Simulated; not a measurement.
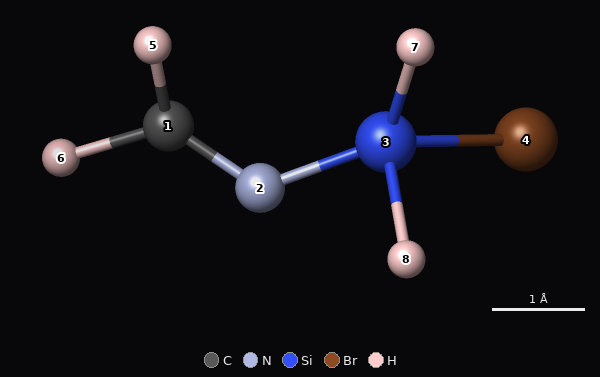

Figure 1. The input geometry (ball-and-stick view, seen at a tilt; atoms are numbered from 1 in the order of the input).

# CH$_{4}$BrNSi (charge −1): single-point calculation

The run: single-point calculation of CH$_{4}$BrNSi, charge −1, multiplicity 2. Method and program: UKS SVWN5/6-31G*.

The geometry was changed on purpose from one at this level: PBE0-D4/def2-TZVP. Figures and captions count atoms from 1; the log counts them from 0 in places.

The input:
```yaml
crystal:
  periodic: [false, false, false]
  atoms:
    - {symbol: C, position_ang: [-0.210297, 1.474703, 0.116729]}
    - {symbol: N, position_ang: [-0.145912, 0.356217, 0.600628]}
    - {symbol: Si, position_ang: [0.105750, -0.909331, -0.138909]}
    - {symbol: Br, position_ang: [-1.023493, -2.389304, -0.538823]}
    - {symbol: H, position_ang: [0.677752, 1.795610, -0.657452]}
    - {symbol: H, position_ang: [-0.620060, 2.574019, 0.655064]}
    - {symbol: H, position_ang: [1.169100, -1.050874, -1.145882]}
    - {symbol: H, position_ang: [0.994362, -1.394510, 1.150666]}
basis:
  gaussian: {orbitals: "6-31G*"}
total_charge: -1
magnetization: {spin_polarized: true, initial_magnetization: 1}
hamiltonian: {xc: {name: SVWN5}}
output: {forces: true}
```

Run on 4 threads of Arm Neoverse V2, 23 GiB of memory available, shared host.

Launched with:
```bash
dft run in.yaml --threads 4 --pin off --events-out ev --progress --plain --max-ram 10444MiB
```

Output:
```
Functional definition: SVWN5
  name "SVWN5"
  cite "Dirac, Proc. Camb. Phil. Soc. 26, 376 (1930) doi:10.1017/S0305004100016108"
  cite "Slater, Phys. Rev. 81, 385 (1951) doi:10.1103/PhysRev.81.385"
  cite "Vosko, Wilk & Nusair, Can. J. Phys. 58, 1200 (1980) doi:10.1139/p80-159"
  exchange = slater_x
  correlation = vwn5_c
1079 factors; their error is unknown
mean field evaluation 1: about -80347.1485 eV, gradient 3.8e1 eV
mean field evaluation 2: about -80302.0906 eV, gradient 9.6e1 eV
mean field evaluation 4: about -80353.1437 eV, gradient 6.8e0 eV
mean field evaluation 8: about -80353.4005 eV, gradient 2.3e-1 eV
mean field evaluation 16: about -80353.3393 eV, gradient 3.1e-4 eV
mean field -80353.33928372 eV, -2952.9307532271 hartree, gradient 2.5e-5 eV, S^2 0.751622; 1 other end points of the search recorded, 0 dependent functions left out
the calculation of the forces begins
reference -80353.33931647 eV, -2952.9307544307 hartree; 34, 33 occupied and 58, 59 virtual orbitals, 1079 factors
Total energy: -80353.33931647 eV, -2952.9307544307 hartree
Atom 0 at    -0.210297     1.474703     0.116729 Å, force     0.556575    11.207307    -3.597285 eV/Å
Atom 1 at    -0.145912     0.356217     0.600628 Å, force    -2.768287     1.780626     6.043535 eV/Å
Atom 2 at     0.105750    -0.909331    -0.138909 Å, force     9.499620    -1.551917     2.017237 eV/Å
Atom 3 at    -1.023493    -2.389304    -0.538823 Å, force    -6.796726    -8.219962    -2.555368 eV/Å
Atom 4 at     0.677752     1.795610    -0.657452 Å, force    -1.476666    -0.112697     0.953609 eV/Å
Atom 5 at    -0.620060     2.574019     0.655064 Å, force     0.797955    -2.588657    -0.685392 eV/Å
Atom 6 at     1.169100    -1.050874    -1.145882 Å, force     0.457244     0.484389    -1.181597 eV/Å
Atom 7 at     0.994362    -1.394510     1.150666 Å, force    -0.269714    -0.999088    -0.994739 eV/Å
Dipole moment:    -0.474518    -1.045985    -0.542563 e Å
```

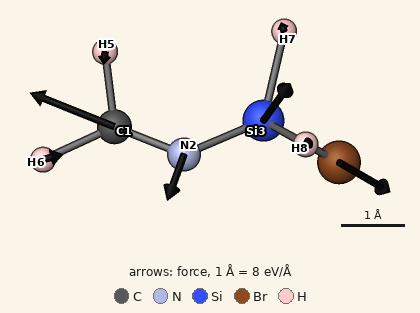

Figure 2. Forces on the atoms as black arrows (ball-and-stick view, seen at a tilt; atoms are numbered from 1 in the order of the input). The largest act on C1 (11.78 eV/Å); Br4 (10.97 eV/Å); Si3 (9.83 eV/Å); N2 (6.88 eV/Å). The geometry is not a stationary point of this energy.

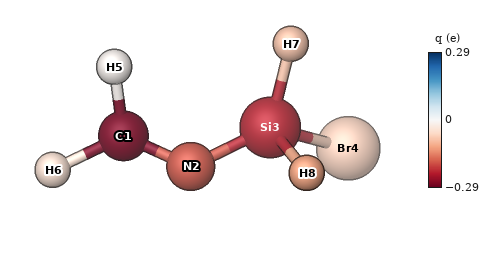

Figure 3. Mulliken charges, as the colour of each atom (ball-and-stick view, seen at a tilt; atoms are numbered from 1 in the order of the input). By element: C −0.27, N −0.18, Si −0.22, Br −0.08 and H −0.11 to −0.01 e.

Key numbers:

- outcome: converged
- total energy: −80353.3393 eV
- ⟨S²⟩: 0.752
- SCF solution under orbital rotations: stable
- largest force (length of the vector): 11.784 eV/Å
- wall time: 0.8 s (CPU time 2.8 s)
- peak memory: 0.4 GiB
